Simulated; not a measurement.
# Structure of CsH

CsH, cubic, space group Pm3̄m (No. 221), a = 3.639 Å. The picture shows the structure after relaxing cell and atoms with LDA.

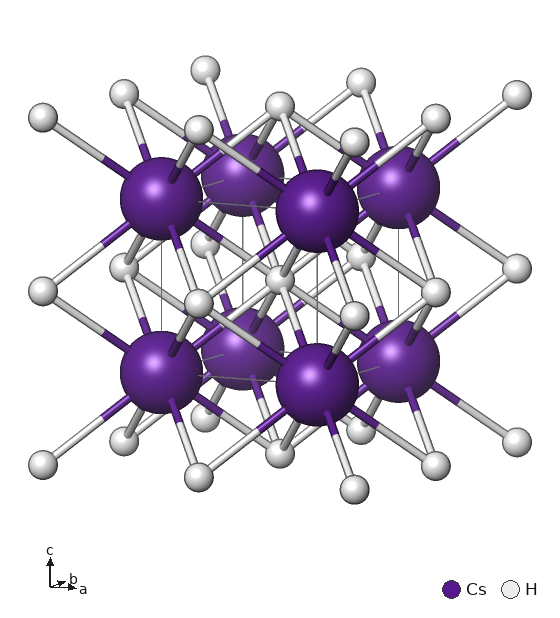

Atoms beyond the cell are drawn where they complete the neighbours of those inside.

**By how many H atoms is Cs surrounded, and in which shape?** Eight H, at the corners of a regular cube, 3.15 Å away.

**And seen from H: to which atoms is it bound?** To eight Cs.

**Which formula do these two numbers give?** Each Cs has 8 bonds to H and each H has 8 to Cs, so there is 8/8 = 1 H for each Cs: CsH.

The run says nothing on whether this crystal structure is the stable one.

The run (cell relaxation, LDA, CsH, 2 atoms, k-mesh 8×8×8, cutoff 420 eV) took 1.5 s on 4 threads of Intel Xeon 6975P-C (Granite Rapids), shared host.
